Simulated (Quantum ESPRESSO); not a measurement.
## Nd2SO2: which magnetic order is lowest

A self-consistent run ends on one state, which hangs on the start. Several orders of Nd2SO2 are started in Quantum ESPRESSO and their energies compared.

Method: PBE with U = 6 eV on Nd f (atomic projectors); plane waves with SSSP 1.3 efficiency PBE potentials, no spin-orbit coupling, in Quantum ESPRESSO 7.5.

## Step 1: Set-up

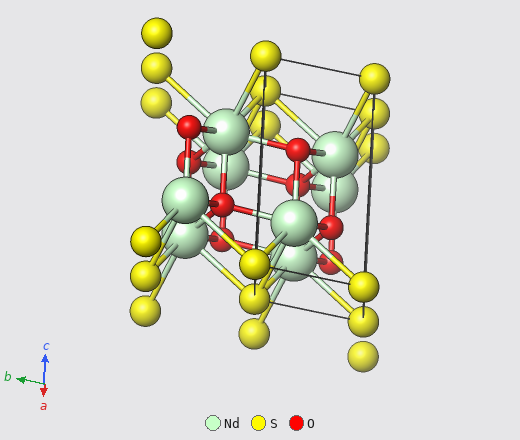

Start, viewed from a free direction; neodymium light green, sulfur yellow, oxygen red. 2×2×1 cells are drawn. Bonds to atoms that aren't drawn are left out. Some periodic images of atoms are drawn too.

Structure file:

```cif
data_structure
_symmetry_space_group_name_H-M 'P 1'
_symmetry_Int_Tables_number 1
_cell_length_a 3.9460
_cell_length_b 3.9460
_cell_length_c 6.7900
_cell_angle_alpha 90.000
_cell_angle_beta 90.000
_cell_angle_gamma 120.000
_cell_volume 91.56
loop_
_atom_site_label
_atom_site_type_symbol
_atom_site_fract_x
_atom_site_fract_y
_atom_site_fract_z
_atom_site_occupancy
Nd1 Nd 0.33333 0.66667 0.29000 1
Nd2 Nd 0.66667 0.33333 0.71000 1
S3 S 0.00000 0.00000 0.00000 1
O4 O 0.33333 0.66667 0.64000 1
O5 O 0.66667 0.33333 0.36000 1
```

The cell comes from the Crystallography Open Database.

The settings of this session are cheaper than careful work needs (see the inputs), so it shows what such settings give, not the properties of the crystal.

## Step 2: Run 1, typed as ferro ++

The signs are those of the starting moments on the seeded atoms, the atoms that are given a moment.

The input, pw.in:

```
&CONTROL
  calculation = 'scf'
  prefix = 'pwscf'
  outdir = './tmp'
  pseudo_dir = './pseudo'
  disk_io = 'nowf'
/
&SYSTEM
  ibrav = 0
  nat = 5
  ntyp = 3
  ecutwfc = 55
  ecutrho = 440
  nbnd = 35
  occupations = 'smearing'
  smearing = 'fd'
  degauss = 0.00734986
  nspin = 2
  starting_magnetization(1) = 0.2143
  starting_magnetization(2) = 0
  starting_magnetization(3) = 0
/
&ELECTRONS
  conv_thr = 1d-08
  electron_maxstep = 150
  mixing_beta = 0.3
  diagonalization = 'paro'
/
ATOMIC_SPECIES
Nd    144.2420 Nd.paw.z_14.atompaw.wentzcovitch.v1.2.upf
S      32.0600 s_pbe_v1.4.uspp.F.UPF
O      15.9990 O.pbe-n-kjpaw_psl.0.1.UPF
CELL_PARAMETERS bohr
   7.4568592878    0.0000000000    0.0000000000
  -3.7284296439    6.4578295756    0.0000000000
   0.0000000000    0.0000000000   12.8312403862
ATOMIC_POSITIONS crystal
Nd      0.3333333333    0.6666666667    0.2900000000
Nd      0.6666666667    0.3333333333    0.7100000000
S       0.0000000000    0.0000000000    0.0000000000
O       0.3333333333    0.6666666667    0.6400000000
O       0.6666666667    0.3333333333    0.3600000000
K_POINTS automatic
4 4 2 0 0 0
HUBBARD {atomic}
U Nd-4f 6.0000
```

Launch:

```
$ OMP_NUM_THREADS=1 mpirun -n 2 pw.x -nk 2 -in pw.in > pw.out
```

The log of the run:

```text
Program PWSCF v.7.5 starts

     file Nd.paw.z_14.atompaw.wentzcovitch.v1.2.upf: wavefunction(s)  6S 0P 5D 0D 0F renormalized
     file O.pbe-n-kjpaw_psl.0.1.UPF: wavefunction(s)  2P renormalized
     Message from routine setup:
     using ibrav=0 with symmetry is DISCOURAGED, use correct ibrav instead

     K-points division:     npool     =       2
     Subspace diagonalization in iterative solution of the eigenvalue problem:

     G-vector sticks info
     --------------------
     sticks:   dense  smooth     PW     G-vecs:    dense   smooth      PW
     Sum        1675     847    241                96259    34099    5229

     Using Slab Decomposition

     bravais-lattice index     =            0
     lattice parameter (alat)  =       7.4569  a.u.
     unit-cell volume          =     617.8900 (a.u.)^3
     number of atoms/cell      =            5
     number of atomic types    =            3
     number of electrons       =        46.00
     number of Kohn-Sham states=           35
     kinetic-energy cutoff     =      55.0000  Ry
     charge density cutoff     =     440.0000  Ry
     scf convergence threshold =      1.0E-08
     mixing beta               =       0.3000
     number of iterations used =            8  plain     mixing
     Exchange-correlation= SLA  PW   PBX  PBC
                           (   1   4   3   4   0   0   0)
     Hubbard projectors: atomic
     Hubbard parameters of DFT+U (Dudarev formulation) in eV:
     U(Nd-4f) =  6.0000

     Internal variables: lda_plus_u =T, lda_plus_u_kind = 0

     Internal variables: orbital_resolved =F, hub_pot_fix =F, apply_U = F

     celldm(1)=   7.456859  celldm(2)=   0.000000  celldm(3)=   0.000000
     celldm(4)=   0.000000  celldm(5)=   0.000000  celldm(6)=   0.000000

     crystal axes: (cart. coord. in units of alat)
               a(1) = (   1.000000   0.000000   0.000000 )
               a(2) = (  -0.500000   0.866025   0.000000 )
               a(3) = (   0.000000   0.000000   1.720730 )

     reciprocal axes: (cart. coord. in units 2 pi/alat)
               b(1) = (  1.000000  0.577350 -0.000000 )
               b(2) = (  0.000000  1.154701  0.000000 )
               b(3) = (  0.000000 -0.000000  0.581149 )

     PseudoPot. # 1 for Nd read from file:
     Nd.paw.z_14.atompaw.wentzcovitch.v1.2.upf
     Pseudo is Projector augmented-wave + core cor, Zval = 14.0
     Generated using ATOMPAW code
     Shape of augmentation charge: BESSEL
     Using radial grid of 1105 points,  8 beta functions with:
                l(1) =   0
                l(2) =   0
                l(3) =   1
                l(4) =   1
                l(5) =   2
                l(6) =   2
                l(7) =   3
                l(8) =   3
     Q(r) pseudized with 0 coefficients

     PseudoPot. # 2 for S  read from file:
     s_pbe_v1.4.uspp.F.UPF
     Pseudo is Ultrasoft + core correction, Zval =  6.0
     Generated by new atomic code, or converted to UPF format
     Using radial grid of  907 points,  6 beta functions with:
                l(1) =   0
                l(2) =   0
                l(3) =   1
                l(4) =   1
                l(5) =   2
                l(6) =   2
     Q(r) pseudized with  8 coefficients,  rinner =    1.300   1.300   1.300
                                                       1.300   1.300

     PseudoPot. # 3 for O  read from file:
     O.pbe-n-kjpaw_psl.0.1.UPF
     Pseudo is Projector augmented-wave + core cor, Zval =  6.0
     Generated using "atomic" code by A. Dal Corso  v.5.0.99 svn rev. 10869
     Shape of augmentation charge: BESSEL
     Using radial grid of 1095 points,  4 beta functions with:
                l(1) =   0
                l(2) =   0
                l(3) =   1
                l(4) =   1
     Q(r) pseudized with 0 coefficients

     atomic species   valence    mass     pseudopotential
     Nd               14.00   144.24200     Nd( 1.00)
     S                 6.00    32.06000     S ( 1.00)
     O                 6.00    15.99900     O ( 1.00)

     Starting magnetic structure
     atomic species   magnetization
     Nd              0.214
     S               0.000
     O               0.000

     12 Sym. Ops., with inversion, found

   Cartesian axes

     site n.     atom                  positions (alat units)
         1        Nd     tau(   1) = (  -0.0000000   0.5773503   0.4990117  )
         2        Nd     tau(   2) = (   0.5000000   0.2886751   1.2217182  )
         3        S      tau(   3) = (   0.0000000   0.0000000   0.0000000  )
         4        O      tau(   4) = (  -0.0000000   0.5773503   1.1012671  )
         5        O      tau(   5) = (   0.5000000   0.2886751   0.6194627  )

     number of k points=     8  Fermi-Dirac smearing, width (Ry)=  0.0073
                       cart. coord. in units 2pi/alat
        k(    1) = (   0.0000000   0.0000000   0.0000000), wk =   0.0312500
        k(    2) = (   0.0000000   0.0000000  -0.2905744), wk =   0.0312500
        k(    3) = (   0.0000000   0.2886751   0.0000000), wk =   0.1875000
        k(    4) = (   0.0000000   0.2886751  -0.2905744), wk =   0.1875000
        k(    5) = (   0.0000000  -0.5773503   0.0000000), wk =   0.0937500
        k(    6) = (   0.0000000  -0.5773503  -0.2905744), wk =   0.0937500
        k(    7) = (   0.2500000   0.4330127   0.0000000), wk =   0.1875000
        k(    8) = (   0.2500000   0.4330127  -0.2905744), wk =   0.1875000

     Dense  grid:    96259 G-vectors     FFT dimensions: (  50,  50,  90)

     Smooth grid:    34099 G-vectors     FFT dimensions: (  36,  36,  64)

     Generating pointlists ...
     new r_m :   0.2433 (alat units)  1.8141 (a.u.) for type    1
     new r_m :   0.3148 (alat units)  2.3473 (a.u.) for type    2
     new r_m :   0.2433 (alat units)  1.8141 (a.u.) for type    3

     Initial potential from superposition of free atoms

     starting charge      45.9876, renormalised to      46.0000

     STARTING HUBBARD OCCUPATIONS:

     =================== HUBBARD OCCUPATIONS ===================
     ------------------------ ATOM    1 ------------------------
     Tr[ns(  1)] (up, down, total) =   3.00000  0.00000  3.00000
     Atomic magnetic moment for atom   1 =   3.00000
     [... lines left out ...]
     ------------------------ ATOM    2 ------------------------
     Tr[ns(  2)] (up, down, total) =   3.00000  0.00000  3.00000
     Atomic magnetic moment for atom   2 =   3.00000
     [... lines left out ...]
     Number of occupied Hubbard levels =    6.0000

     Atomic wfc used for Hubbard projectors are NOT orthogonalized

     Starting wfcs are   76 randomized atomic wfcs
     Checking if some PAW data can be deallocated...

     Self-consistent Calculation

     iteration #  1     ecut=    55.00 Ry     beta= 0.30
     ParO style diagonalization
     ethr =  1.00E-02,  avg # of iterations =  5.0

     =================== HUBBARD OCCUPATIONS ===================
     ------------------------ ATOM    1 ------------------------
     Tr[ns(  1)] (up, down, total) =   3.02518  0.05946  3.08464
     Atomic magnetic moment for atom   1 =   2.96572
     [... lines left out ...]
     ------------------------ ATOM    2 ------------------------
     Tr[ns(  2)] (up, down, total) =   3.02518  0.05946  3.08464
     Atomic magnetic moment for atom   2 =   2.96572
     [... lines left out ...]
     Number of occupied Hubbard levels =    6.1693

     total energy              =   -1181.83968438 Ry
     estimated scf accuracy    <       1.45652289 Ry

     total magnetization       =     6.00 Bohr mag/cell
     absolute magnetization    =     6.41 Bohr mag/cell

     iteration #  2     ecut=    55.00 Ry     beta= 0.30
     ParO style diagonalization
     ethr =  3.17E-03,  avg # of iterations =  6.8

     total energy              =   -1182.24330982 Ry
     estimated scf accuracy    <       0.56002595 Ry

     total magnetization       =     6.01 Bohr mag/cell
     absolute magnetization    =     7.12 Bohr mag/cell

     iteration #  3     ecut=    55.00 Ry     beta= 0.30
     ParO style diagonalization
     ethr =  1.22E-03,  avg # of iterations =  6.3

     total energy              =   -1182.34956335 Ry
     estimated scf accuracy    <       0.32973095 Ry

     total magnetization       =     6.00 Bohr mag/cell
     absolute magnetization    =     6.69 Bohr mag/cell

     [... further iterations left out ...]

     iteration # 38     ecut=    55.00 Ry     beta= 0.30
     ParO style diagonalization
     ethr =  2.10E-09,  avg # of iterations =  9.3

     total energy              =   -1182.69256590 Ry
     estimated scf accuracy    <       0.00000050 Ry

     total magnetization       =     6.00 Bohr mag/cell
     absolute magnetization    =     6.68 Bohr mag/cell

     iteration # 39     ecut=    55.00 Ry     beta= 0.30
     ParO style diagonalization
     ethr =  1.08E-09,  avg # of iterations = 11.8

     total energy              =   -1182.69257057 Ry
     estimated scf accuracy    <       0.00000008 Ry

     total magnetization       =     6.00 Bohr mag/cell
     absolute magnetization    =     6.68 Bohr mag/cell

     iteration # 40     ecut=    55.00 Ry     beta= 0.30
     ParO style diagonalization
     ethr =  1.80E-10,  avg # of iterations = 11.0

     total energy              =   -1182.69256817 Ry
     estimated scf accuracy    <       0.00000004 Ry

     total magnetization       =     6.00 Bohr mag/cell
     absolute magnetization    =     6.68 Bohr mag/cell

     iteration # 41     ecut=    55.00 Ry     beta= 0.30
     ParO style diagonalization
     ethr =  9.09E-11,  avg # of iterations = 15.7

     Magnetic moment per site  (integrated on atomic sphere of radius R)
     atom   1 (R=0.243)  charge=  9.4659  magn=  2.9775
     atom   2 (R=0.243)  charge=  9.4659  magn=  2.9775
     atom   3 (R=0.315)  charge=  5.5699  magn= -0.1783
     atom   4 (R=0.243)  charge=  6.2026  magn= -0.0694
     atom   5 (R=0.243)  charge=  6.2026  magn= -0.0694

     End of self-consistent calculation

     =================== HUBBARD OCCUPATIONS ===================
     ------------------------ ATOM    1 ------------------------
     Tr[ns(  1)] (up, down, total) =   3.20801  0.07789  3.28591
     Atomic magnetic moment for atom   1 =   3.13012
     [... lines left out ...]
     ------------------------ ATOM    2 ------------------------
     Tr[ns(  2)] (up, down, total) =   3.20801  0.07789  3.28591
     Atomic magnetic moment for atom   2 =   3.13012
     [... lines left out ...]
     Number of occupied Hubbard levels =    6.5718

     [... lines left out ...]
     the Fermi energy is    10.5351 ev

!    total energy              =   -1182.69257244 Ry
     estimated scf accuracy    <          5.1E-09 Ry
     smearing contrib. (-TS)   =      -0.01592316 Ry
     internal energy E=F+TS    =   -1182.67664929 Ry

     The total energy is F=E-TS. E is the sum of the following terms:
     one-electron contribution =     -75.17430591 Ry
     hartree contribution      =      74.64775129 Ry
     xc contribution           =     -51.99578075 Ry
     ewald contribution        =    -251.91361367 Ry
     Hubbard energy            =       0.26827655 Ry
     one-center paw contrib.   =    -878.50897679 Ry

     total magnetization       =     6.00 Bohr mag/cell
     absolute magnetization    =     6.68 Bohr mag/cell

     convergence has been achieved in  41 iterations

=------------------------------------------------------------------------------=
   JOB DONE.
=------------------------------------------------------------------------------=
```

Elapsed: 9 min, on 2 MPI ranks of Arm Neoverse V1, shared host; peak memory 1.2 GiB.

Spin moment in the atom's sphere by atom:

| atom | spin moment in the atom's sphere (μB) |
| --- | --- |
| Nd1 | 2.98 |
| Nd2 | 2.98 |
| S3 | -0.18 |
| O4 | -0.07 |
| O5 | -0.07 |

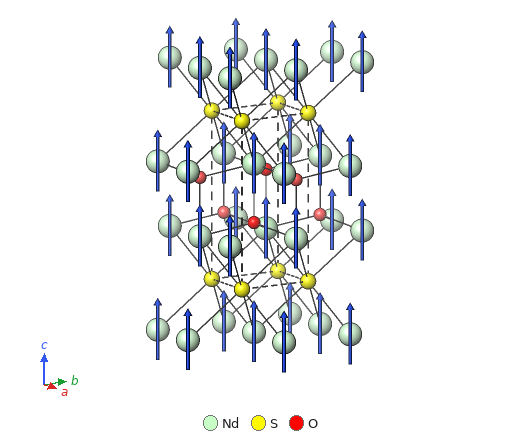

Spin moment in the atom's sphere as arrows, the longest 2.98 μB. Up and down stand for the sign. Arrows give size and sign along the axis of quantisation, drawn up and down the page. Some periodic images of atoms are drawn too.

Numbers from this step:

```yaml
smearing_term_ts: 0.2166 eV
magnetization: 6.001 μB
absolute_magnetization: 6.679 μB
final_state: ferromagnetic
```

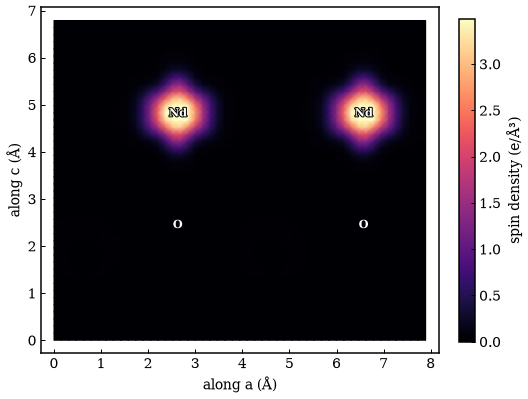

Spin density in the ac plane at fractional y = 0.333, with atoms of Nd and O within 0.2 Å of it.

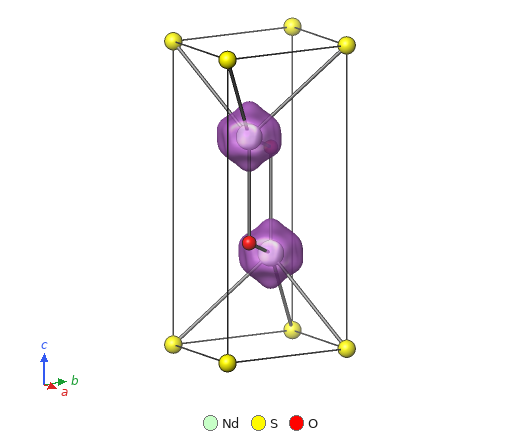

Surface of spin density = 0.69 e/Å³, which holds about 70 % of the integral of its size. Bonds to atoms that aren't drawn are left out.

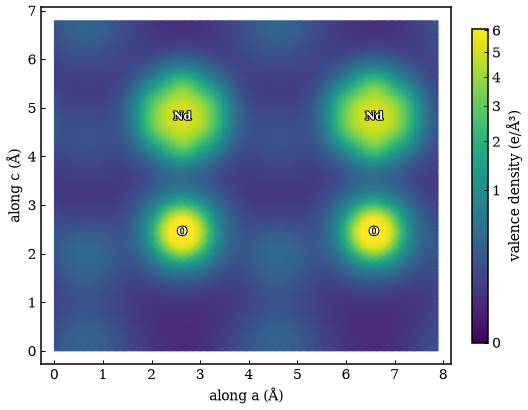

Valence density in the ac plane at fractional y = 0.333, with atoms of Nd and O within 0.2 Å of it. It is the smooth field of the valence electrons, not physical close to the nuclei. The colour scale is stretched toward low values.

[end of part 1 of 2]

[Logs and program files are shortened in this print: banners, set-up blocks, solver, clock and traceback lines can be left out without a mark of their own.]

[Logs are printed without paths, hosts, clocks, repeated set-up lines and the standing remarks that a program may print on its own settings, such as how far it seeks lower states.]

[Hosts, paths, dates, database ids (printed as entryN), source tags and the programs' standing remarks are cut or masked in the printed files.]

[Where a cell is said to come from a database of computed structures, the database is the Materials Project.]
